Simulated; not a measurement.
# Formation energy of H_i in NaI

An H interstitial, placed behind an I atom, on its antibonding side (H_i) in NaI (Fm3̄m), in a supercell of 54 atoms, by PBEsol. Formation energies are given with chemical potentials of the pure elements. The solid line is the lowest formation energy, dotted lines continue each charge state, and the slope is the charge.

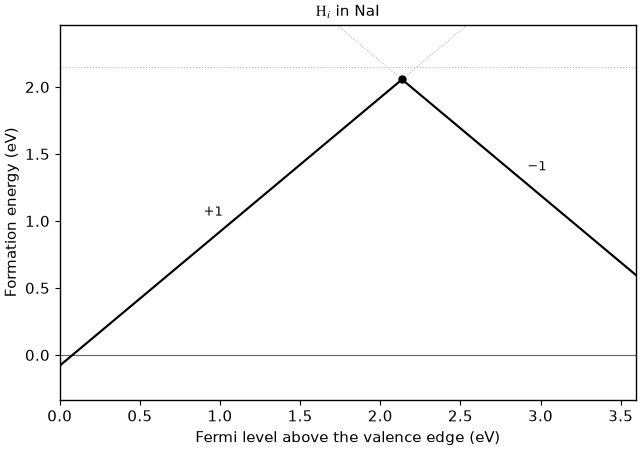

From the valence edge to the conduction edge the lowest charge state goes +1 → −1. The transition level is ε(+1/−1) = 2.14 eV above the valence edge. 0 is never the lowest state: the defect goes from +1 straight to −1, which is called negative-U behaviour. The formation energy is negative below about 0.1 eV; the crystal would take up the defect until the Fermi level leaves that range.

Charge states from +1 to −1 were run. Only this site was run; in some charge states another one may be lower. Charged states carry corrections for the periodic images and the potential's zero, of up to 0.24 eV. The gap of 3.59 eV is that of PBEsol, which is as a rule too small; with a hybrid functional levels can move by an eV or more too. H is taken from the pure element. If one of its compounds is more stable under these conditions, the defect costs more, by the same amount in every charge state.

Unless a measurement is named, the values are calculated.

Wall times in the study that this comes from, which may hold more runs than are used here, all on 8 threads of Arm Neoverse V1, shared host:

| run | level | formula | atoms | charge | k-mesh | cutoff | runs | wall time |
| --- | --- | --- | --- | --- | --- | --- | --- | --- |
| relaxation of atoms | PBEsol | Na27HI27 | 55 | -1 | 1×1×1 | 420 eV | 1 | 6.3 min |
| relaxation of atoms | PBEsol, spin-polarised | Na27HI27 | 55 | 0 | 1×1×1 | 420 eV | 1 | 12 min |
| relaxation of atoms | PBEsol | Na27HI27 | 55 | +1 | 1×1×1 | 420 eV | 1 | 5 min |
| SCF and bands | PBEsol | NaI | 2 | 0 | 3×3×3 | 420 eV | 1 | 1.1 s |
| SCF, from a saved state | PBEsol | Na27HI27 | 55 | -1 | 2×2×2 | 420 eV | 1 | 2.7 min |
| SCF, from a saved state | PBEsol, spin-polarised | Na27HI27 | 55 | 0 | 2×2×2 | 420 eV | 2 | 5.8 to 6.1 min each |
| SCF and fields at the nuclei, from a saved state | PBEsol, spin-polarised | Na27HI27 | 55 | 0 | 2×2×2 | 420 eV | 1 | 5.3 min |
| SCF, from a saved state | PBEsol | Na27HI27 | 55 | +1 | 2×2×2 | 420 eV | 1 | 2.8 min |
| SCF and bands | PBEsol | NaI | 2 | 0 | 6×6×6 | 420 eV | 1 | 1.3 s |
| place-levels (post-processing) | PBEsol | Na27HI27 | 55 | 0 | – | – | 1 | 0.36 s |

Each time is that of one step. Some steps read the files of earlier runs, which need not all be listed here.
